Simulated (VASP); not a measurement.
# CdSe (Cadmoselite): the band gap up a ladder of functionals, part 3 of 7

Aim: the band gap of CdSe (Cadmoselite) at many levels of theory on one cell, with the cost of each. LASPH is on for some levels and off for others; the table marks which. The start is a cell from a database of measured crystal structures.

VASP 6.6.1, plane waves and PAW; the level of theory is named at each step.

Still holding for the runs below: Spin-orbit coupling is off here; it would split degenerate levels, and it lifts a valence top of Se p states by about 0.1 eV.

So far, least gap on mesh and path (eV): step 2 (bands, level LDA, k 4×4×2) 0.444; step 3 (bands, level PBE, k 4×4×2) 0.693; step 4 (bands, level r2SCAN, k 4×4×2) 1.18; step 5 (bands, level TB-mBJ, k 4×4×2) 2.05; step 6 (bands, level LAK, k 4×4×2) 1.54.

The database entry behind the starting cell differs from later determinations by our own check (inner coordinate of an old entry), so it need not match the best structure at ambient conditions.

### 7. Starting orbitals for the hybrid with PBE, k 4×4×2

This step: PBE; plane waves and PAW (Cd, Se) (VASP 6.6.1).

A hybrid converges badly from random orbitals, so a cheap semilocal run writes a WAVECAR on the same mesh first.

Input file INCAR:

```
SYSTEM = CdSe
PREC = Accurate
ENCUT = 400
EDIFF = 1E-05
NELM = 100
ISMEAR = 0
SIGMA = 0.02
LREAL = .FALSE.
ALGO = Normal
GGA = PE
NBANDS = 24
LORBIT = 11
LWAVE = .TRUE.
LCHARG = .FALSE.
KPAR = 4
NCORE = 2
```

Input file POSCAR:

```
CdSe
1.0
    4.3000000000      0.0000000000      0.0000000000
   -2.1500000000      3.7239092363      0.0000000000
    0.0000000000      0.0000000000      7.0200000000
Cd Se
2 2
Direct
    0.3333333333      0.6666666667      0.0000000000
    0.6666666667      0.3333333333      0.5000000000
    0.3333333333      0.6666666667      0.3850000000
    0.6666666667      0.3333333333      0.8850000000
```

Input file KPOINTS:

```
Automatic mesh
0
Gamma
4 4 2
0 0 0
```

The projector-augmented-wave data sets are Cd and Se (PBE family, release 64).

Started as:

```sh
$ mpirun -np 8 vasp_std
```

Numbers of over 12 decimals in the logs are rounded to 6 here.

Log:

```text
[... set-up lines as in an earlier step ...]
 entering main loop
       N       E                     dE             d eps       ncg     rms          rms(c)
DAV:   1     0.205803511078E+03    0.20580E+03   -0.15134E+04   392   0.110E+03
DAV:   2    -0.204462186228E+01   -0.20785E+03   -0.20221E+03   472   0.300E+02
DAV:   3    -0.115515681798E+02   -0.95069E+01   -0.94877E+01   416   0.649E+01
DAV:   4    -0.116176743410E+02   -0.66106E-01   -0.66079E-01   504   0.518E+00
DAV:   5    -0.116181483504E+02   -0.47401E-03   -0.47401E-03   416   0.392E-01    0.896E+00
DAV:   6    -0.108807108123E+02    0.73744E+00   -0.14379E+00   464   0.118E+01    0.702E+00
DAV:   7    -0.108452179189E+02    0.35493E-01   -0.61057E-01   432   0.412E+00    0.260E+00
DAV:   8    -0.108428496722E+02    0.23682E-02   -0.67649E-02   408   0.274E+00    0.399E-01
DAV:   9    -0.108429189818E+02   -0.69310E-04   -0.90492E-03   448   0.114E+00    0.128E-01
DAV:  10    -0.108430904084E+02   -0.17143E-03   -0.10231E-03   456   0.358E-01    0.793E-02
DAV:  11    -0.108431838930E+02   -0.93485E-04   -0.20276E-04   408   0.873E-02    0.192E-02
DAV:  12    -0.108431804454E+02    0.34476E-05   -0.62349E-05   488   0.860E-02
   1 F= -.10843180E+02 E0= -.10843180E+02  d E =-.440195E-23
 writing wavefunctions
```

Run time: 2.8 s. Hardware: 8 MPI ranks of Intel Xeon 6975P-C (Granite Rapids), shared host; peak memory 1.3 GiB.

From OUTCAR (step 7):

```text
   k-points           NKPTS =      8   k-points in BZ     NKDIM =      8   number of bands    NBANDS=     24

   NELECT =      36.0000    total number of electrons

 E-fermi :   1.0891

 k-point     1 :       0.0000    0.0000    0.0000
  band No.  band energies     occupation
    ...
     14       0.2332      2.00000
     15       0.2332      2.00000
     16       0.9419      2.00000
     17       0.9527      2.00000
     18       0.9527      2.00000
     19       1.6443      0.00000
     20       3.0569      0.00000
     21       6.8155      0.00000
     22       6.8155      0.00000
     23       7.0750      0.00000
    ...

  Total        2.7269020      2.7269020      1.0440053      0.0000000      0.0000000      0.0000000
  in kB       38.8665021     38.8665021     14.8801956      0.0000000      0.0000000      0.0000000
  external PRESSURE =      30.8710666 kB  Pullay stress =       0.0000000 kB

 POSITION                                       TOTAL-FORCE (eV/Angst)
 -----------------------------------------------------------------------------------
     -0.00000      2.48261      0.00000        -0.000000      0.000000      0.307311
      2.15000      1.24130      3.51000         0.000000      0.000000      0.307311
     -0.00000      2.48261      2.70270        -0.000000     -0.000000     -0.307311
      2.15000      1.24130      6.21270         0.000000      0.000000     -0.307311
 -----------------------------------------------------------------------------------
    total drift:                               -0.000000     -0.000000      0.000232

  FREE ENERGIE OF THE ION-ELECTRON SYSTEM (eV)
  ---------------------------------------------------
  free  energy   TOTEN  =       -10.8431804454 eV

  energy  without entropy=      -10.8431804454  energy(sigma->0) =      -10.84318045

[... 8 parts as in an earlier step ...]

[... 8 further parts left out ...]
```

The gap is read on the k-mesh alone, so it is an upper bound where the band edges lie off the mesh. At this level the cell is under a pressure of 3.1 GPa, so at these settings it is away from equilibrium.

A gap read on the k-mesh alone can miss the band edges.

This step gave:

- SCF cycles: 12
- bands: 24
- free energy (TOTEN): -10.84 eV
- Fermi energy: 1.089 eV
- pressure: 3.087 GPa
- gap on the k-mesh: 0.6916 eV
- least direct gap on the k-mesh: 0.6916 eV

Force by atom:

```csv
atom,x (eV/Å),y (eV/Å),z (eV/Å),size
Cd1,0.000,0.000,0.307,0.307
Cd2,0.000,0.000,0.307,0.307
Se3,0.000,0.000,-0.307,0.307
Se4,0.000,0.000,-0.307,0.307
```

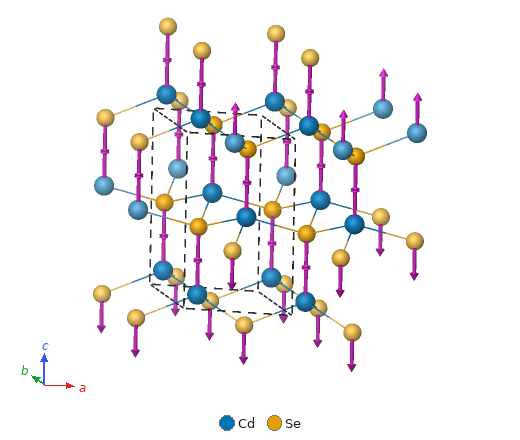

Force as arrows, the longest 0.307 eV/Å. 2×2×1 cells are drawn. Some periodic images of atoms are drawn too.

### 8. Bands with HSE06, k 4×4×2

This step: HSE06; plane waves and PAW (Cd, Se) (VASP 6.6.1).

HSE06 mixes in a quarter of exact exchange at short range, at far higher cost; in semiconductors this cures much of the gap error, while metals seldom gain.

Input file INCAR:

```
SYSTEM = CdSe
PREC = Accurate
ENCUT = 400
EDIFF = 1E-06
NELM = 100
ISMEAR = 0
SIGMA = 0.02
LREAL = .FALSE.
ALGO = Normal
LHFCALC = .TRUE.
AEXX = 0.25
GGA = PE
HFSCREEN = 0.2
LASPH = .TRUE.
NBANDS = 24
PRECFOCK = Fast
LORBIT = 11
LWAVE = .FALSE.
LCHARG = .FALSE.
KPAR = 4
```

POSCAR is that of step 7.

KPOINTS is that of step 7.

Input file KPOINTS_OPT:

```
Line mode
6
Line-mode
Reciprocal
  0.00000000   0.00000000   0.00000000 GAMMA
  0.50000000   0.00000000   0.00000000 M

  0.50000000   0.00000000   0.00000000 M
  0.33333333   0.33333333   0.00000000 K

  0.33333333   0.33333333   0.00000000 K
  0.00000000   0.00000000   0.00000000 GAMMA

  0.00000000   0.00000000   0.00000000 GAMMA
  0.00000000   0.00000000   0.50000000 A

  0.00000000   0.00000000   0.50000000 A
  0.50000000   0.00000000   0.50000000 L

  0.50000000   0.00000000   0.50000000 L
  0.33333333   0.33333333   0.50000000 H

  0.33333333   0.33333333   0.50000000 H
  0.00000000   0.00000000   0.50000000 A

  0.50000000   0.00000000   0.50000000 L
  0.50000000   0.00000000   0.00000000 M

  0.33333333   0.33333333   0.00000000 K
  0.33333333   0.33333333   0.50000000 H
```

The WAVECAR or CHGCAR of an earlier step is read.

Started as:

```sh
$ mpirun -np 8 vasp_std
```

Log:

```text
[banner, memory and clock lines left out]
running    8 mpi-ranks, on    1 nodes
[...]
|                                                                             |
|           W    W    AA    RRRRR   N    N  II  N    N   GGGG   !!!           |
|           W    W   A  A   R    R  NN   N  II  NN   N  G    G  !!!           |
|           W    W  A    A  R    R  N N  N  II  N N  N  G       !!!           |
|           W WW W  AAAAAA  RRRRR   N  N N  II  N  N N  G  GGG   !            |
|           WW  WW  A    A  R   R   N   NN  II  N   NN  G    G                |
|           W    W  A    A  R    R  N    N  II  N    N   GGGG   !!!           |
|                                                                             |
|     For optimal performance we recommend to set                             |
|       NCORE = 2 up to number-of-cores-per-socket                            |
|     NCORE specifies how many cores store one orbital (NPAR=cpu/NCORE).      |
|     This setting can greatly improve the performance of VASP for DFT.       |
[...]
DAV:   9    -0.136472388201E+02    0.19251E-05   -0.12158E-06   360   0.756E-03    0.408E-02
DAV:  10    -0.136472383700E+02    0.45012E-06   -0.46399E-07   264   0.479E-03
   1 F= -.13647238E+02 E0= -.13647238E+02  d E =-.132359E-19
 Start KPOINTS_OPT (optional k-point list driver)
k-point batch [1-8\54]
       N       E                     dE             ncg
DAV:   1     0.308921632320E+03   -0.46107E+04      384
DAV:   2    -0.179048110106E+04   -0.20994E+04      432
DAV:   3    -0.193318029569E+04   -0.14270E+03      432
DAV:   4    -0.193604938522E+04   -0.28691E+01      464
DAV:   5    -0.193607597053E+04   -0.26585E-01      448
DAV:   6    -0.193607622179E+04   -0.25126E-03      440
DAV:   7    -0.193607622539E+04   -0.35986E-05      384
DAV:   8    -0.193607622548E+04   -0.91086E-07      320
[...]
k-point batch [49-54\54]
       N       E                     dE             ncg
DAV:   1     0.209999835788E+04   -0.59878E+04      288
DAV:   2     0.546333267461E+03   -0.15537E+04      320
DAV:   3     0.452252648725E+03   -0.94081E+02      368
DAV:   4     0.450661442641E+03   -0.15912E+01      344
DAV:   5     0.450649793087E+03   -0.11650E-01      336
DAV:   6     0.450649714071E+03   -0.79016E-04      328
DAV:   7     0.450649713330E+03   -0.74082E-06      232
```

The job ended after 2.8 min (8 MPI ranks; peak memory 2.4 GiB).

Parts of OUTCAR (step 8):

```text
 POSITION                                       TOTAL-FORCE (eV/Angst)
 -----------------------------------------------------------------------------------
     -0.00000      2.48261      0.00000        -0.000000      0.000000      0.298214
      2.15000      1.24130      3.51000        -0.000000     -0.000000      0.298214
     -0.00000      2.48261      2.70270         0.000000     -0.000000     -0.298214
      2.15000      1.24130      6.21270        -0.000000      0.000000     -0.298214
 -----------------------------------------------------------------------------------
    total drift:                               -0.000011      0.000002      0.000099

  FREE ENERGIE OF THE ION-ELECTRON SYSTEM (eV)
  ---------------------------------------------------
  free  energy   TOTEN  =       -13.6472383700 eV

  energy  without entropy=      -13.6472383700  energy(sigma->0) =      -13.64723837

[... 1 part as in an earlier step ...]

[... 2 further parts left out ...]
[key lines of the parts left out:]
E-fermi :   0.4552
```

The k-mesh is coarse for exact exchange; levels may shift by about 0.1 eV on a finer one.

The electronic bands at the labelled points (eV, zero at the valence-band top; v1 is the highest filled band, c1 the lowest empty one):

```
    point     v4     v3     v2     v1    c1    c2    c3    c4
        Γ  -0.78   0.00   0.00   0.00  1.68  3.13  6.93  6.93
        M  -2.74  -1.99  -1.31  -0.89  4.26  4.28  5.71  7.36
        K  -3.28  -1.91  -1.91  -1.91  5.23  6.01  6.01  8.05
        Γ  -0.78   0.00   0.00   0.00  1.68  3.13  6.93  6.93
        A  -0.40  -0.40  -0.40  -0.40  3.35  3.35  6.89  6.91
        L  -1.48  -1.48  -1.37  -1.37  3.95  3.95  5.78  5.78
        H  -2.66  -2.66  -1.13  -1.13  4.84  4.84  6.85  6.85
        A  -0.40  -0.40  -0.40  -0.40  3.35  3.35  6.89  6.90
jump to L  -1.48  -1.48  -1.37  -1.37  3.95  3.95  5.78  5.78
        M  -2.74  -1.99  -1.31  -0.89  4.26  4.28  5.71  7.36
jump to K  -3.28  -1.91  -1.91  -1.91  5.23  6.01  6.01  8.05
        H  -2.66  -2.66  -1.13  -1.13  4.84  4.84  6.85  6.85
```

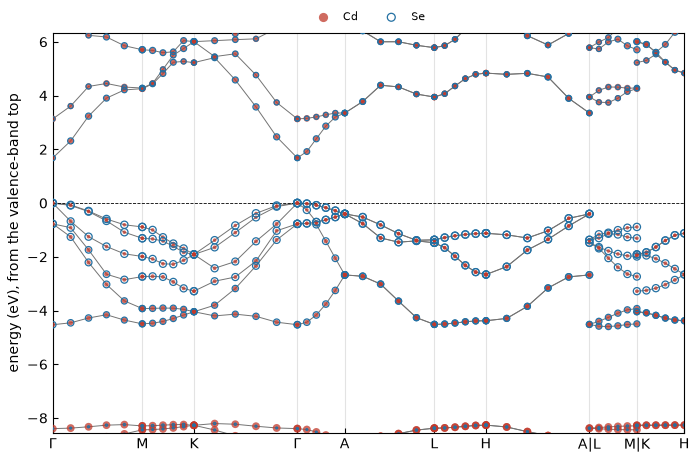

Electronic bands along the path; dots are coloured as in the legend, and their area grows with the weight.

The gap is 1.68 eV, direct at Γ. Against LDA that is +1.23 eV; this run took 11 times the core time, on fewer points of the path.

### 9. Bands with HSE03, k 4×4×2

This step: HSE03; plane waves and PAW (Cd, Se) (VASP 6.6.1).

HSE03, as typed here, screens exact exchange more strongly than HSE06 (HFSCREEN 0.3 against 0.2).

Edit INCAR of step 8 so:

```diff
@@ -12,3 +12,3 @@
 GGA = PE
-HFSCREEN = 0.2
+HFSCREEN = 0.3
 LASPH = .TRUE.
```

POSCAR is that of step 8.

KPOINTS is that of step 8.

KPOINTS_OPT is that of step 8.

Started as:

```sh
$ mpirun -np 8 vasp_std
```

Log:

```text
[banner, memory and clock lines left out]
running    8 mpi-ranks, on    1 nodes
[...]
[... a notice as in an earlier step ...]

 LDA part: xc-table for (Slater+PW92), standard interpolation
 found WAVECAR, reading the header
 POSCAR, INCAR and KPOINTS ok, starting setup
[...]
reading WAVECAR
 the WAVECAR file was read successfully
 initial charge from wavefunction
 entering main loop
       N       E                     dE             d eps       ncg     rms          rms(c)
DAV:   1    -0.131815519377E+02   -0.13182E+02   -0.94861E-01   392   0.782E+00    0.287E+00
DAV:   2    -0.131870203863E+02   -0.54684E-02   -0.79372E-02   432   0.309E+00    0.171E+00
DAV:   3    -0.131845460761E+02    0.24743E-02   -0.59707E-03   448   0.795E-01    0.104E+00
DAV:   4    -0.131839451674E+02    0.60091E-03   -0.77198E-04   440   0.228E-01    0.616E-01
[...]
DAV:   8    -0.131837085646E+02    0.57467E-05   -0.24589E-06   376   0.111E-02    0.675E-02
DAV:   9    -0.131837069044E+02    0.16602E-05   -0.10518E-06   304   0.715E-03    0.387E-02
DAV:  10    -0.131837065205E+02    0.38394E-06   -0.39391E-07   264   0.443E-03
   1 F= -.13183707E+02 E0= -.13183707E+02  d E =-.619817E-11
 Start KPOINTS_OPT (optional k-point list driver)
k-point batch [1-8\54]
       N       E                     dE             ncg
DAV:   1     0.327708186296E+03   -0.45919E+04      384
DAV:   2    -0.174062472507E+04   -0.20683E+04      432
DAV:   3    -0.188090082545E+04   -0.14028E+03      440
DAV:   4    -0.188377805802E+04   -0.28772E+01      456
DAV:   5    -0.188380497495E+04   -0.26917E-01      448
DAV:   6    -0.188380523546E+04   -0.26051E-03      448
DAV:   7    -0.188380523933E+04   -0.38663E-05      384
DAV:   8    -0.188380523943E+04   -0.98750E-07      320
[...]
k-point batch [49-54\54]
       N       E                     dE             ncg
DAV:   1     0.211673890407E+04   -0.59710E+04      288
DAV:   2     0.585333760884E+03   -0.15314E+04      320
DAV:   3     0.492242698695E+03   -0.93091E+02      368
DAV:   4     0.490639063398E+03   -0.16036E+01      344
DAV:   5     0.490627428109E+03   -0.11635E-01      336
DAV:   6     0.490627348662E+03   -0.79448E-04      328
DAV:   7     0.490627347934E+03   -0.72758E-06      240
```

Elapsed: 2.4 min, on 8 MPI ranks; peak memory 2.5 GiB.

Parts of OUTCAR (step 9):

```text
 POSITION                                       TOTAL-FORCE (eV/Angst)
 -----------------------------------------------------------------------------------
     -0.00000      2.48261      0.00000        -0.000000     -0.000000      0.299615
      2.15000      1.24130      3.51000         0.000000      0.000000      0.299615
     -0.00000      2.48261      2.70270        -0.000000     -0.000000     -0.299615
      2.15000      1.24130      6.21270         0.000000      0.000000     -0.299615
 -----------------------------------------------------------------------------------
    total drift:                               -0.000009      0.000002      0.000074

  FREE ENERGIE OF THE ION-ELECTRON SYSTEM (eV)
  ---------------------------------------------------
  free  energy   TOTEN  =       -13.1837065205 eV

  energy  without entropy=      -13.1837065205  energy(sigma->0) =      -13.18370652

[... 2 parts as in an earlier step ...]

[... 1 further part left out ...]
[key lines of the parts left out:]
E-fermi :   0.5365
```

The electronic bands at the labelled points (eV, zero at the valence-band top; v1 is the highest filled band, c1 the lowest empty one):

```csv
point,v4,v3,v2,v1,c1,c2,c3,c4
Γ,-0.76,0.00,0.00,0.00,1.48,2.91,6.70,6.70
M,-2.69,-1.96,-1.29,-0.88,4.04,4.05,5.49,7.10
K,-3.23,-1.88,-1.88,-1.88,5.02,5.75,5.75,7.82
Γ,-0.76,0.00,0.00,0.00,1.48,2.91,6.70,6.70
A,-0.40,-0.40,-0.40,-0.40,3.13,3.13,6.65,6.67
L,-1.45,-1.45,-1.35,-1.35,3.73,3.73,5.55,5.55
H,-2.62,-2.62,-1.11,-1.11,4.61,4.61,6.62,6.62
A,-0.40,-0.40,-0.40,-0.40,3.13,3.13,6.65,6.66
jump to L,-1.45,-1.45,-1.35,-1.35,3.73,3.73,5.55,5.55
M,-2.69,-1.96,-1.29,-0.88,4.04,4.05,5.49,7.10
jump to K,-3.23,-1.88,-1.88,-1.88,5.02,5.75,5.75,7.82
H,-2.62,-2.62,-1.11,-1.11,4.61,4.61,6.62,6.62
```

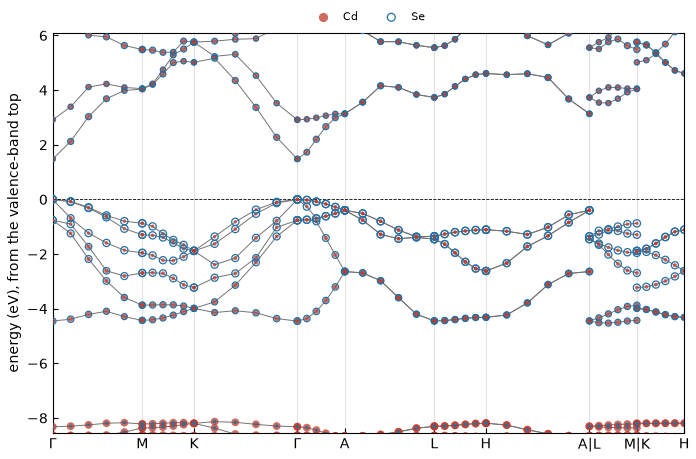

Electronic bands along the path; dots are coloured as in the legend, and their area grows with the weight.

The gap is 1.48 eV, direct at Γ. Against LDA that is +1.04 eV; this run took 9.4 times the core time, on fewer points of the path.

### 10. Bands with HSEsol, k 4×4×2

This step: HSEsol; plane waves and PAW (Cd, Se) (VASP 6.6.1).

HSEsol is the screened hybrid built on PBEsol.

Edit INCAR of step 9 so:

```diff
@@ -11,4 +11,4 @@
 AEXX = 0.25
-GGA = PE
-HFSCREEN = 0.3
+GGA = PS
+HFSCREEN = 0.2
 LASPH = .TRUE.
```

POSCAR is that of step 9.

KPOINTS is that of step 9.

KPOINTS_OPT is that of step 9.

Started as:

```sh
$ mpirun -np 8 vasp_std
```

Log:

```text
[banner, memory and clock lines left out]
running    8 mpi-ranks, on    1 nodes
[...]
[... a notice as in an earlier step ...]

 [... a notice as in an earlier step ...]

 LDA part: xc-table for (Slater+PW92), standard interpolation
 found WAVECAR, reading the header
 POSCAR, INCAR and KPOINTS ok, starting setup
[...]
reading WAVECAR
 the WAVECAR file was read successfully
 initial charge from wavefunction
 entering main loop
       N       E                     dE             d eps       ncg     rms          rms(c)
DAV:   1    -0.145997754886E+02   -0.14600E+02   -0.74598E-01   392   0.633E+00    0.244E+00
DAV:   2    -0.146099848102E+02   -0.10209E-01   -0.56707E-02   432   0.238E+00    0.155E+00
DAV:   3    -0.146089953263E+02    0.98948E-03   -0.23902E-03   440   0.491E-01    0.936E-01
DAV:   4    -0.146085872349E+02    0.40809E-03   -0.25022E-04   456   0.141E-01    0.541E-01
[...]
DAV:   8    -0.146083844029E+02    0.51727E-05   -0.18352E-06   368   0.968E-03    0.601E-02
DAV:   9    -0.146083826628E+02    0.17401E-05   -0.76166E-07   264   0.603E-03    0.349E-02
DAV:  10    -0.146083821205E+02    0.54230E-06   -0.29757E-07   256   0.368E-03
   1 F= -.14608382E+02 E0= -.14608382E+02  d E =-.330419E-17
 Start KPOINTS_OPT (optional k-point list driver)
k-point batch [1-8\54]
       N       E                     dE             ncg
DAV:   1     0.275679238802E+03   -0.46439E+04      384
DAV:   2    -0.181960475751E+04   -0.20953E+04      432
DAV:   3    -0.196252234245E+04   -0.14292E+03      432
DAV:   4    -0.196542937453E+04   -0.29070E+01      464
DAV:   5    -0.196545652815E+04   -0.27154E-01      448
DAV:   6    -0.196545678698E+04   -0.25882E-03      440
DAV:   7    -0.196545679068E+04   -0.37057E-05      376
DAV:   8    -0.196545679078E+04   -0.95280E-07      320
[...]
k-point batch [49-54\54]
       N       E                     dE             ncg
DAV:   1     0.207561501898E+04   -0.60121E+04      288
DAV:   2     0.524034530019E+03   -0.15516E+04      320
DAV:   3     0.429655405948E+03   -0.94379E+02      368
DAV:   4     0.428048644037E+03   -0.16068E+01      344
DAV:   5     0.428036838822E+03   -0.11805E-01      336
DAV:   6     0.428036759627E+03   -0.79195E-04      328
DAV:   7     0.428036758917E+03   -0.70992E-06      224
```

The job ended after 2.4 min (8 MPI ranks; peak memory 2.4 GiB).

OUTCAR, selected parts (step 10):

```text
 POSITION                                       TOTAL-FORCE (eV/Angst)
 -----------------------------------------------------------------------------------
     -0.00000      2.48261      0.00000         0.000000      0.000000      0.288815
      2.15000      1.24130      3.51000        -0.000000      0.000000      0.288815
     -0.00000      2.48261      2.70270         0.000000      0.000000     -0.288815
      2.15000      1.24130      6.21270        -0.000000     -0.000000     -0.288815
 -----------------------------------------------------------------------------------
    total drift:                               -0.000010      0.000002      0.000038

  FREE ENERGIE OF THE ION-ELECTRON SYSTEM (eV)
  ---------------------------------------------------
  free  energy   TOTEN  =       -14.6083821205 eV

  energy  without entropy=      -14.6083821205  energy(sigma->0) =      -14.60838212

[... 2 parts as in an earlier step ...]

[... 1 further part left out ...]
[key lines of the parts left out:]
E-fermi :   0.3546
```

Electronic bands along the path, in eV, zero at the valence-band top; v1 is the highest filled band, c1 the lowest empty one:

```
    point     v4     v3     v2     v1    c1    c2    c3    c4
        Γ  -0.79   0.00   0.00   0.00  1.53  3.01  6.85  6.85
        M  -2.77  -2.01  -1.34  -0.90  4.15  4.18  5.60  7.26
        K  -3.33  -1.94  -1.94  -1.94  5.10  5.94  5.94  7.92
        Γ  -0.79   0.00   0.00   0.00  1.53  3.01  6.85  6.85
        A  -0.41  -0.41  -0.41  -0.41  3.23  3.23  6.78  6.80
        L  -1.50  -1.50  -1.39  -1.39  3.83  3.83  5.69  5.69
        H  -2.70  -2.70  -1.14  -1.14  4.73  4.73  6.74  6.74
        A  -0.41  -0.41  -0.41  -0.41  3.23  3.23  6.78  6.79
jump to L  -1.50  -1.50  -1.39  -1.39  3.83  3.83  5.69  5.69
        M  -2.77  -2.01  -1.34  -0.90  4.15  4.18  5.60  7.26
jump to K  -3.33  -1.94  -1.94  -1.94  5.10  5.94  5.94  7.93
        H  -2.70  -2.70  -1.14  -1.14  4.73  4.73  6.74  6.74
```

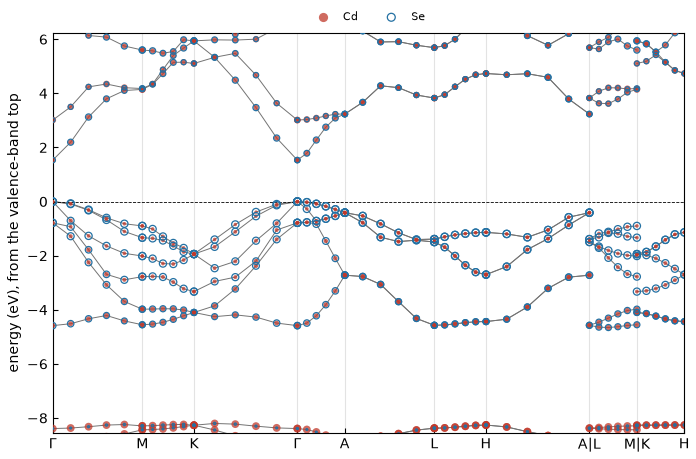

Electronic bands along the path; dots are coloured as in the legend, and their area grows with the weight.

The gap is 1.53 eV, direct at Γ. Against LDA that is +1.09 eV; this run took 9.5 times the core time, on fewer points of the path.

(Continued in part 4 of 7.)

[Lines on the potential files, build, host, timing and source positions are cut from VASP's logs without a mark.]

[Logs are printed without paths, hosts, clocks, repeated set-up lines and the standing remarks that a program may print on its own settings, such as how far it seeks lower states.]

[Hosts, paths, dates, database ids (printed as entryN), source tags and the programs' standing remarks are cut or masked in the printed files.]

[A measured line is paired with the nearest computed mode of its activity, which favours agreement.]

[In band tables of VASP the shares of atoms and orbitals are scaled to a sum of 1 inside the atoms' spheres.]
